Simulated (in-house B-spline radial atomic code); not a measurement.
# Po⁵⁺: binding energies from hole states

Aim: binding energies of the shells of Po⁵⁺, from runs with electrons taken out, set against the orbital energies of the parent.

Program: in-house B-spline radial atomic code version 1. Level of theory: Dirac-Hartree-Fock, average of configuration, Fermi nucleus, basis-set limit. These are calculated values, not measurements, unless marked.

**1. What is computed**

* element: polonium (Z = 84)
* charge: +5
* electrons: 79
* configuration: [Xe] 4f14 5d10 6s1
* Hamiltonian: Dirac-Coulomb
* nucleus: Fermi, rms radius 5.563 fm

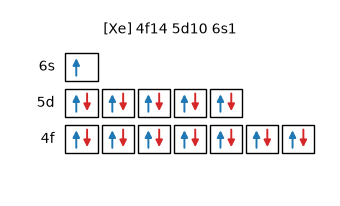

Outer shells as boxes.

The boxes draw the filling by Hund's rule, which heavy ions in jj coupling don't follow; these runs average over all states of the configuration.

The run's settings:

```ini
Z = 84
electrons = 79.0
configuration = [Xe] 4f14 5d10 6s1
hamiltonian = dirac
method = hf
spin_polarised = False
nucleus = fermi
rms_radius = 5.5628
mass_number = 209
atomic_mass = 208.982430361
speed_of_light = 137.035999084
```

From the earlier run of the reference: total energy -22225.696664 hartree. Levels, eight at most:

| orbital | occupation | energy (eV) | <r> (bohr) |
| --- | --- | --- | --- |
| 4f5/2 | 6 | -259.24 | 0.4245 |
| 4f7/2 | 8 | -253.07 | 0.4303 |
| 5s1/2 | 2 | -251.43 | 0.8187 |
| 5p1/2 | 2 | -201.14 | 0.8672 |
| 5p3/2 | 4 | -173.17 | 0.9470 |
| 5d3/2 | 4 | -98.648 | 1.119 |
| 5d5/2 | 6 | -94.919 | 1.154 |
| 6s1/2 | 1 | -69.417 | 1.866 |

**2. The 3d5/2 hole**

In configurations, a minus sign after the shell means j = l − 1/2 and a plus sign j = l + 1/2; the count of electrons follows.

Settings: those of step 1 with these lines changed.

```diff
@@ -1,4 +1,4 @@
 Z = 84
-electrons = 79.0
-configuration = [Xe] 4f14 5d10 6s1
+electrons = 78.0
+configuration = 1s2 2s2 2p6 3s2 3p6 3d-4 3d+5 4s2 4p6 4d10 4f14 5s2 5p6 5d10 6s1
 hamiltonian = dirac
```

Main fields of the result record, rounded:

```text
status: converged
iterations: 10
energy [hartree]: {"total": -22124.6311772, "kinetic": 25973.4760333, "nuclear": -55903.249692, "coulomb": 8192.85006436, "exact_exchange": -387.707582928}
breit [hartree]: {"gaunt": 30.03188, "retardation": -3.176164, "frequency_dependence": -0.6356995}
qed [hartree]: {"self_energy": 23.13482, "uehling": -5.068024, "wichmann_kroll": 0.2409791}
total_with_corrections [hartree]: -22080.0687055
orbitals [hartree, bohr; first row names the columns]:
  - ["name", "occ", "eps", "<r>"]
  - ["1s1/2", 2.0, -3451.1615, 0.015539]
  - ["2s1/2", 2.0, -633.64335, 0.064617]
  - ["2p1/2", 2.0, -608.35182, 0.052969]
  - ["2p3/2", 4.0, -517.75375, 0.062068]
  - ["3s1/2", 2.0, -159.98469, 0.16734]
  - ["3p1/2", 2.0, -148.75606, 0.15809]
  - ["3p3/2", 4.0, -127.80585, 0.17453]
  - ["3d3/2", 4.0, -109.90481, 0.15135]
  - ["3d5/2", 5.0, -105.48861, 0.15726]
  - ["4s1/2", 2.0, -41.253327, 0.36692]
  - ["4p1/2", 2.0, -36.241044, 0.36721]
  - ["4p3/2", 4.0, -30.944339, 0.39992]
  - ["4d3/2", 4.0, -22.813622, 0.40084]
  - ["4d5/2", 6.0, -21.772117, 0.41088]
  - ["4f5/2", 6.0, -11.097485, 0.41201]
  - ["4f7/2", 8.0, -10.806636, 0.4186]
  - ["5s1/2", 2.0, -10.226446, 0.80456]
  - ["5p1/2", 2.0, -8.3460365, 0.84858]
  - ["5p3/2", 4.0, -7.2604806, 0.92451]
  - ["5d3/2", 4.0, -4.4342538, 1.0725]
  - ["5d5/2", 6.0, -4.2775686, 1.1049]
  - ["6s1/2", 1.0, -3.1125621, 1.7757]
sum_r [bohr^k]: {"-1": 665.5859, "1": 35.9119, "2": 30.60361}
energy_minus_base [hartree]: 101.065487
energy_minus_base_with_corrections [hartree]: 100.934231
```

Wall time 1.2 s (1 thread, shared host).

energy_minus_base is the energy less that of the reference run.

**3. The 4s hole**

Settings: those of step 2 with these lines changed.

```diff
@@ -2,3 +2,3 @@
 electrons = 78.0
-configuration = 1s2 2s2 2p6 3s2 3p6 3d-4 3d+5 4s2 4p6 4d10 4f14 5s2 5p6 5d10 6s1
+configuration = 1s2 2s2 2p6 3s2 3p6 3d10 4s1 4p6 4d10 4f14 5s2 5p6 5d10 6s1
 hamiltonian = dirac
```

Main fields:

```text
status: converged
iterations: 12
energy [hartree]: {"total": -22186.5989917, "kinetic": 26012.8339399, "nuclear": -56060.3714748, "coulomb": 8251.51041382, "exact_exchange": -390.571870676}
breit [hartree]: {"gaunt": 30.12938, "retardation": -3.193627, "frequency_dependence": -0.6379356}
qed [hartree]: {"self_energy": 23.04441, "uehling": -5.047609, "wichmann_kroll": 0.2400455}
total_with_corrections [hartree]: -22142.0299244
orbitals [hartree, bohr; first row names the columns]:
  - ["name", "occ", "eps", "<r>"]
  - ["1s1/2", 2.0, -3448.8344, 0.015539]
  - ["2s1/2", 2.0, -631.18129, 0.064645]
  - ["2p1/2", 2.0, -605.83678, 0.052978]
  - ["2p3/2", 4.0, -515.40507, 0.062107]
  - ["3s1/2", 2.0, -158.59695, 0.16798]
  - ["3p1/2", 2.0, -147.23774, 0.15865]
  - ["3p3/2", 4.0, -126.66247, 0.17513]
  - ["3d3/2", 4.0, -108.23684, 0.15215]
  - ["3d5/2", 6.0, -103.92802, 0.15714]
  - ["4s1/2", 1.0, -40.939379, 0.37166]
  - ["4p1/2", 2.0, -35.774069, 0.3694]
  - ["4p3/2", 4.0, -30.566555, 0.40243]
  - ["4d3/2", 4.0, -22.535971, 0.40411]
  - ["4d5/2", 6.0, -21.547596, 0.41467]
  - ["4f5/2", 6.0, -10.907414, 0.41775]
  - ["4f7/2", 8.0, -10.674302, 0.42327]
  - ["5s1/2", 2.0, -10.179221, 0.80687]
  - ["5p1/2", 2.0, -8.3207372, 0.85126]
  - ["5p3/2", 4.0, -7.2386727, 0.92728]
  - ["5d3/2", 4.0, -4.4184895, 1.0768]
  - ["5d5/2", 6.0, -4.2671373, 1.1084]
  - ["6s1/2", 1.0, -3.2468773, 1.776]
sum_r [bohr^k]: {"-1": 667.4561, "1": 35.89615, "2": 30.7489}
energy_minus_base [hartree]: 39.0976725
energy_minus_base_with_corrections [hartree]: 38.9730125
```

It took 1.4 s on 1 thread, shared host.

**4. The 4p1/2 hole**

Settings: those of step 3 with these lines changed.

```diff
@@ -2,3 +2,3 @@
 electrons = 78.0
-configuration = 1s2 2s2 2p6 3s2 3p6 3d10 4s1 4p6 4d10 4f14 5s2 5p6 5d10 6s1
+configuration = 1s2 2s2 2p6 3s2 3p6 3d10 4s2 4p-1 4p+4 4d10 4f14 5s2 5p6 5d10 6s1
 hamiltonian = dirac
```

Main fields:

```text
status: converged
iterations: 10
energy [hartree]: {"total": -22191.626835, "kinetic": 26019.7615841, "nuclear": -56071.3704021, "coulomb": 8250.91343877, "exact_exchange": -390.931455745}
breit [hartree]: {"gaunt": 30.07742, "retardation": -3.187412, "frequency_dependence": -0.6387328}
qed [hartree]: {"self_energy": 23.12056, "uehling": -5.063663, "wichmann_kroll": 0.2407496}
total_with_corrections [hartree]: -22147.043342
orbitals [hartree, bohr; first row names the columns]:
  - ["name", "occ", "eps", "<r>"]
  - ["1s1/2", 2.0, -3448.962, 0.015538]
  - ["2s1/2", 2.0, -631.2655, 0.064636]
  - ["2p1/2", 2.0, -605.82836, 0.052984]
  - ["2p3/2", 4.0, -515.45998, 0.062104]
  - ["3s1/2", 2.0, -158.67696, 0.16781]
  - ["3p1/2", 2.0, -147.16916, 0.15881]
  - ["3p3/2", 4.0, -126.68926, 0.17513]
  - ["3d3/2", 4.0, -108.22653, 0.15213]
  - ["3d5/2", 6.0, -103.94395, 0.15713]
  - ["4s1/2", 2.0, -40.803733, 0.36874]
  - ["4p1/2", 1.0, -36.041042, 0.37079]
  - ["4p3/2", 4.0, -30.705657, 0.40205]
  - ["4d3/2", 4.0, -22.397696, 0.40456]
  - ["4d5/2", 6.0, -21.593292, 0.41446]
  - ["4f5/2", 6.0, -10.861637, 0.41806]
  - ["4f7/2", 8.0, -10.6909, 0.42313]
  - ["5s1/2", 2.0, -10.200965, 0.80674]
  - ["5p1/2", 2.0, -8.2967852, 0.85131]
  - ["5p3/2", 4.0, -7.2461443, 0.92685]
  - ["5d3/2", 4.0, -4.4125107, 1.0777]
  - ["5d5/2", 6.0, -4.2694921, 1.108]
  - ["6s1/2", 1.0, -3.1083785, 1.7783]
sum_r [bohr^k]: {"-1": 667.5873, "1": 35.89519, "2": 30.74693}
energy_minus_base [hartree]: 34.0698293
energy_minus_base_with_corrections [hartree]: 33.9595949
```

It took 1.2 s on 1 thread, shared host.

**5. The 4p3/2 hole**

The run's settings:

```ini
Z = 84
electrons = 78.0
configuration = 1s2 2s2 2p6 3s2 3p6 3d10 4s2 4p-2 4p+3 4d10 4f14 5s2 5p6 5d10 6s1
hamiltonian = dirac
method = hf
spin_polarised = False
nucleus = fermi
rms_radius = 5.5628
mass_number = 209
atomic_mass = 208.982430361
speed_of_light = 137.035999084
```

Main fields:

```text
status: converged
iterations: 10
energy [hartree]: {"total": -22196.7436584, "kinetic": 26038.5391979, "nuclear": -56100.3020766, "coulomb": 8256.30261425, "exact_exchange": -391.283394049}
breit [hartree]: {"gaunt": 30.12853, "retardation": -3.187912, "frequency_dependence": -0.6297777}
qed [hartree]: {"self_energy": 23.11871, "uehling": -5.065945, "wichmann_kroll": 0.2408743}
total_with_corrections [hartree]: -22152.1046791
orbitals [hartree, bohr; first row names the columns]:
  - ["name", "occ", "eps", "<r>"]
  - ["1s1/2", 2.0, -3448.6946, 0.015538]
  - ["2s1/2", 2.0, -631.11175, 0.064639]
  - ["2p1/2", 2.0, -605.73765, 0.052978]
  - ["2p3/2", 4.0, -515.2766, 0.062112]
  - ["3s1/2", 2.0, -158.55869, 0.16784]
  - ["3p1/2", 2.0, -147.1497, 0.15865]
  - ["3p3/2", 4.0, -126.53415, 0.17533]
  - ["3d3/2", 4.0, -108.13402, 0.15217]
  - ["3d5/2", 6.0, -103.81451, 0.15716]
  - ["4s1/2", 2.0, -40.763551, 0.36873]
  - ["4p1/2", 2.0, -35.871889, 0.36941]
  - ["4p3/2", 3.0, -30.697529, 0.40406]
  - ["4d3/2", 4.0, -22.521304, 0.40433]
  - ["4d5/2", 6.0, -21.447981, 0.41507]
  - ["4f5/2", 6.0, -10.86965, 0.41852]
  - ["4f7/2", 8.0, -10.609423, 0.42418]
  - ["5s1/2", 2.0, -10.195202, 0.80721]
  - ["5p1/2", 2.0, -8.3222027, 0.85146]
  - ["5p3/2", 4.0, -7.2312575, 0.92645]
  - ["5d3/2", 4.0, -4.4181548, 1.0771]
  - ["5d5/2", 6.0, -4.2639288, 1.1092]
  - ["6s1/2", 1.0, -3.1076877, 1.7787]
sum_r [bohr^k]: {"-1": 667.9318, "1": 35.88722, "2": 30.7566}
energy_minus_base [hartree]: 28.9530058
energy_minus_base_with_corrections [hartree]: 28.8982578
```

It took 1.2 s on 1 thread, shared host.

**6. The 4d3/2 hole**

The run's settings:

```ini
Z = 84
electrons = 78.0
configuration = 1s2 2s2 2p6 3s2 3p6 3d10 4s2 4p6 4d-3 4d+6 4f14 5s2 5p6 5d10 6s1
hamiltonian = dirac
method = hf
spin_polarised = False
nucleus = fermi
rms_radius = 5.5628
mass_number = 209
atomic_mass = 208.982430361
speed_of_light = 137.035999084
```

Main fields:

```text
status: converged
iterations: 10
energy [hartree]: {"total": -22204.9125948, "kinetic": 26047.4398308, "nuclear": -56117.0329614, "coulomb": 8256.59019625, "exact_exchange": -391.909660434}
breit [hartree]: {"gaunt": 30.16114, "retardation": -3.196429, "frequency_dependence": -0.6369901}
qed [hartree]: {"self_energy": 23.13068, "uehling": -5.06596, "wichmann_kroll": 0.2408808}
total_with_corrections [hartree]: -22160.2447287
orbitals [hartree, bohr; first row names the columns]:
  - ["name", "occ", "eps", "<r>"]
  - ["1s1/2", 2.0, -3448.5511, 0.015539]
  - ["2s1/2", 2.0, -631.11715, 0.06464]
  - ["2p1/2", 2.0, -605.67891, 0.052979]
  - ["2p3/2", 4.0, -515.30899, 0.06211]
  - ["3s1/2", 2.0, -158.58385, 0.16782]
  - ["3p1/2", 2.0, -147.14639, 0.15863]
  - ["3p3/2", 4.0, -126.58616, 0.17515]
  - ["3d3/2", 4.0, -108.09364, 0.15234]
  - ["3d5/2", 6.0, -103.84707, 0.15714]
  - ["4s1/2", 2.0, -40.899122, 0.36873]
  - ["4p1/2", 2.0, -35.732182, 0.36944]
  - ["4p3/2", 4.0, -30.688717, 0.40219]
  - ["4d3/2", 3.0, -22.520004, 0.40682]
  - ["4d5/2", 6.0, -21.560779, 0.41478]
  - ["4f5/2", 6.0, -10.764007, 0.41888]
  - ["4f7/2", 8.0, -10.646479, 0.42398]
  - ["5s1/2", 2.0, -10.20048, 0.80699]
  - ["5p1/2", 2.0, -8.3111245, 0.8521]
  - ["5p3/2", 4.0, -7.2444267, 0.92723]
  - ["5d3/2", 4.0, -4.4054938, 1.0773]
  - ["5d5/2", 6.0, -4.26834, 1.1085]
  - ["6s1/2", 1.0, -3.1086429, 1.7783]
sum_r [bohr^k]: {"-1": 668.1309, "1": 35.88552, "2": 30.75471}
energy_minus_base [hartree]: 20.7840694
energy_minus_base_with_corrections [hartree]: 20.7582082
```

Run time: 1.2 s. Hardware: 1 thread, shared host.

**7. The 4d5/2 hole**

The run's settings:

```ini
Z = 84
electrons = 78.0
configuration = 1s2 2s2 2p6 3s2 3p6 3d10 4s2 4p6 4d-4 4d+5 4f14 5s2 5p6 5d10 6s1
hamiltonian = dirac
method = hf
spin_polarised = False
nucleus = fermi
rms_radius = 5.5628
mass_number = 209
atomic_mass = 208.982430361
speed_of_light = 137.035999084
```

Main fields:

```text
status: converged
iterations: 10
energy [hartree]: {"total": -22205.8711457, "kinetic": 26050.3660738, "nuclear": -56122.3959438, "coulomb": 8258.15968809, "exact_exchange": -392.000963792}
breit [hartree]: {"gaunt": 30.17772, "retardation": -3.196579, "frequency_dependence": -0.6362774}
qed [hartree]: {"self_energy": 23.12812, "uehling": -5.065913, "wichmann_kroll": 0.2408787}
total_with_corrections [hartree]: -22161.1886516
orbitals [hartree, bohr; first row names the columns]:
  - ["name", "occ", "eps", "<r>"]
  - ["1s1/2", 2.0, -3448.4862, 0.015539]
  - ["2s1/2", 2.0, -631.06663, 0.064641]
  - ["2p1/2", 2.0, -605.66925, 0.052983]
  - ["2p3/2", 4.0, -515.23053, 0.062109]
  - ["3s1/2", 2.0, -158.55257, 0.16783]
  - ["3p1/2", 2.0, -147.12942, 0.15865]
  - ["3p3/2", 4.0, -126.5473, 0.17514]
  - ["3d3/2", 4.0, -108.1234, 0.15216]
  - ["3d5/2", 6.0, -103.77512, 0.15733]
  - ["4s1/2", 2.0, -40.884697, 0.36878]
  - ["4p1/2", 2.0, -35.900064, 0.36946]
  - ["4p3/2", 4.0, -30.58945, 0.40235]
  - ["4d3/2", 4.0, -22.534467, 0.40436]
  - ["4d5/2", 5.0, -21.530637, 0.41754]
  - ["4f5/2", 6.0, -10.859802, 0.41871]
  - ["4f7/2", 8.0, -10.553875, 0.4245]
  - ["5s1/2", 2.0, -10.198577, 0.80712]
  - ["5p1/2", 2.0, -8.3226536, 0.85152]
  - ["5p3/2", 4.0, -7.2383072, 0.92776]
  - ["5d3/2", 4.0, -4.418863, 1.0772]
  - ["5d5/2", 6.0, -4.2601314, 1.108]
  - ["6s1/2", 1.0, -3.1085229, 1.7784]
sum_r [bohr^k]: {"-1": 668.1948, "1": 35.88371, "2": 30.75972}
energy_minus_base [hartree]: 19.8255185
energy_minus_base_with_corrections [hartree]: 19.8142853
```

Wall time 1.2 s (1 thread, shared host).

**8. The 4f5/2 hole**

The run's settings:

```ini
Z = 84
electrons = 78.0
configuration = 1s2 2s2 2p6 3s2 3p6 3d10 4s2 4p6 4d10 4f-5 4f+8 5s2 5p6 5d10 6s1
hamiltonian = dirac
method = hf
spin_polarised = False
nucleus = fermi
rms_radius = 5.5628
mass_number = 209
atomic_mass = 208.982430361
speed_of_light = 137.035999084
```

Main fields:

```text
status: converged
iterations: 10
energy [hartree]: {"total": -22216.5672256, "kinetic": 26060.9936855, "nuclear": -56146.0743535, "coulomb": 8261.48141006, "exact_exchange": -392.967967561}
breit [hartree]: {"gaunt": 30.20213, "retardation": -3.202104, "frequency_dependence": -0.636687}
qed [hartree]: {"self_energy": 23.12942, "uehling": -5.065687, "wichmann_kroll": 0.240868}
total_with_corrections [hartree]: -22171.8647486
orbitals [hartree, bohr; first row names the columns]:
  - ["name", "occ", "eps", "<r>"]
  - ["1s1/2", 2.0, -3448.1985, 0.015539]
  - ["2s1/2", 2.0, -630.85153, 0.064649]
  - ["2p1/2", 2.0, -605.41496, 0.052988]
  - ["2p3/2", 4.0, -515.02539, 0.06212]
  - ["3s1/2", 2.0, -158.53232, 0.16786]
  - ["3p1/2", 2.0, -147.07044, 0.15867]
  - ["3p3/2", 4.0, -126.54147, 0.17521]
  - ["3d3/2", 4.0, -108.02029, 0.15217]
  - ["3d5/2", 6.0, -103.77674, 0.15723]
  - ["4s1/2", 2.0, -40.926258, 0.36874]
  - ["4p1/2", 2.0, -35.851381, 0.36944]
  - ["4p3/2", 4.0, -30.694191, 0.40218]
  - ["4d3/2", 4.0, -22.421306, 0.40451]
  - ["4d5/2", 6.0, -21.543449, 0.41484]
  - ["4f5/2", 5.0, -10.83759, 0.41856]
  - ["4f7/2", 8.0, -10.642509, 0.42382]
  - ["5s1/2", 2.0, -10.195561, 0.80719]
  - ["5p1/2", 2.0, -8.3097573, 0.85216]
  - ["5p3/2", 4.0, -7.2400397, 0.92762]
  - ["5d3/2", 4.0, -4.4086742, 1.0788]
  - ["5d5/2", 6.0, -4.2649703, 1.1093]
  - ["6s1/2", 1.0, -3.1079601, 1.7786]
sum_r [bohr^k]: {"-1": 668.4767, "1": 35.87499, "2": 30.74293}
energy_minus_base [hartree]: 9.12943867
energy_minus_base_with_corrections [hartree]: 9.13818835
```

Run time: 1.2 s. Hardware: 1 thread, shared host.

**9. The 4f7/2 hole**

The run's settings:

```ini
Z = 84
electrons = 78.0
configuration = 1s2 2s2 2p6 3s2 3p6 3d10 4s2 4p6 4d10 4f-6 4f+7 5s2 5p6 5d10 6s1
hamiltonian = dirac
method = hf
spin_polarised = False
nucleus = fermi
rms_radius = 5.5628
mass_number = 209
atomic_mass = 208.982430361
speed_of_light = 137.035999084
```

Main fields:

```text
status: converged
iterations: 10
energy [hartree]: {"total": -22216.7853356, "kinetic": 26061.6152433, "nuclear": -56147.614606, "coulomb": 8262.20983208, "exact_exchange": -392.995804906}
breit [hartree]: {"gaunt": 30.20918, "retardation": -3.202079, "frequency_dependence": -0.6365893}
qed [hartree]: {"self_energy": 23.12854, "uehling": -5.065672, "wichmann_kroll": 0.2408673}
total_with_corrections [hartree]: -22172.0765471
orbitals [hartree, bohr; first row names the columns]:
  - ["name", "occ", "eps", "<r>"]
  - ["1s1/2", 2.0, -3448.1796, 0.015539]
  - ["2s1/2", 2.0, -630.83141, 0.064649]
  - ["2p1/2", 2.0, -605.39616, 0.052988]
  - ["2p3/2", 4.0, -515.00441, 0.06212]
  - ["3s1/2", 2.0, -158.51488, 0.16787]
  - ["3p1/2", 2.0, -147.08512, 0.1587]
  - ["3p3/2", 4.0, -126.50498, 0.17519]
  - ["3d3/2", 4.0, -108.0615, 0.15225]
  - ["3d5/2", 6.0, -103.71736, 0.15718]
  - ["4s1/2", 2.0, -40.919179, 0.36877]
  - ["4p1/2", 2.0, -35.905675, 0.36945]
  - ["4p3/2", 4.0, -30.660135, 0.40225]
  - ["4d3/2", 4.0, -22.52946, 0.40434]
  - ["4d5/2", 6.0, -21.463551, 0.41505]
  - ["4f5/2", 6.0, -10.868302, 0.41841]
  - ["4f7/2", 7.0, -10.609936, 0.42415]
  - ["5s1/2", 2.0, -10.194636, 0.80725]
  - ["5p1/2", 2.0, -8.3173208, 0.85181]
  - ["5p3/2", 4.0, -7.2363317, 0.92791]
  - ["5d3/2", 4.0, -4.4156473, 1.0778]
  - ["5d5/2", 6.0, -4.2601126, 1.1102]
  - ["6s1/2", 1.0, -3.1079042, 1.7787]
sum_r [bohr^k]: {"-1": 668.495, "1": 35.87396, "2": 30.745}
energy_minus_base [hartree]: 8.91132866
energy_minus_base_with_corrections [hartree]: 8.92638982
```

Run time: 1.2 s. Hardware: 1 thread, shared host.

**10. Results**

| hole | ΔSCF (eV) | with Breit, QED, recoil (eV) | −ε of the parent (eV) | −ε less ΔSCF (eV) |
| --- | --- | --- | --- | --- |
| 3d5/2 | 2750.13 | 2746.56 | 2782.18 | 32.05 |
| 4s | 1063.90 | 1060.51 | 1076.38 | 12.48 |
| 4p1/2 | 927.09 | 924.09 | 939.51 | 12.42 |
| 4p3/2 | 787.85 | 786.36 | 798.89 | 11.04 |
| 4d3/2 | 565.56 | 564.86 | 576.60 | 11.04 |
| 4d5/2 | 539.48 | 539.17 | 550.09 | 10.61 |
| 4f5/2 | 248.42 | 248.66 | 259.24 | 10.81 |
| 4f7/2 | 242.49 | 242.90 | 253.07 | 10.58 |

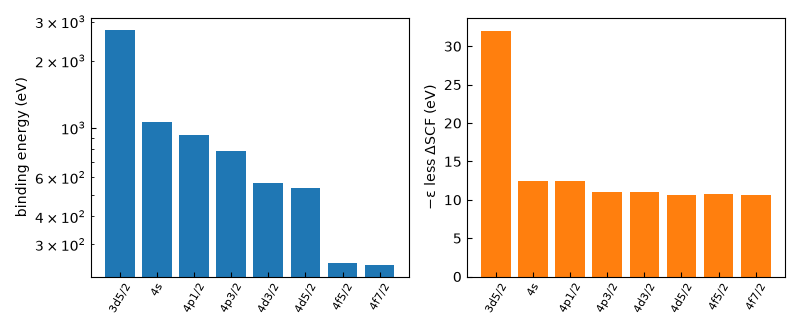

Binding energies (left) and their distance from the parent's orbital energies (right).

Koopmans' values overshoot, as they freeze the orbitals; relaxation lowers the cost by 32.1 eV for 3d5/2 and 10.58 eV for 4f7/2. The spin-orbit splitting of the 4f hole is 5.76 eV with those corrections. Two partly filled shells share a symmetry and can mix in the average, which may lower the energy, in these hole states: 4s. Values are for the free ion, measured from the vacuum level.
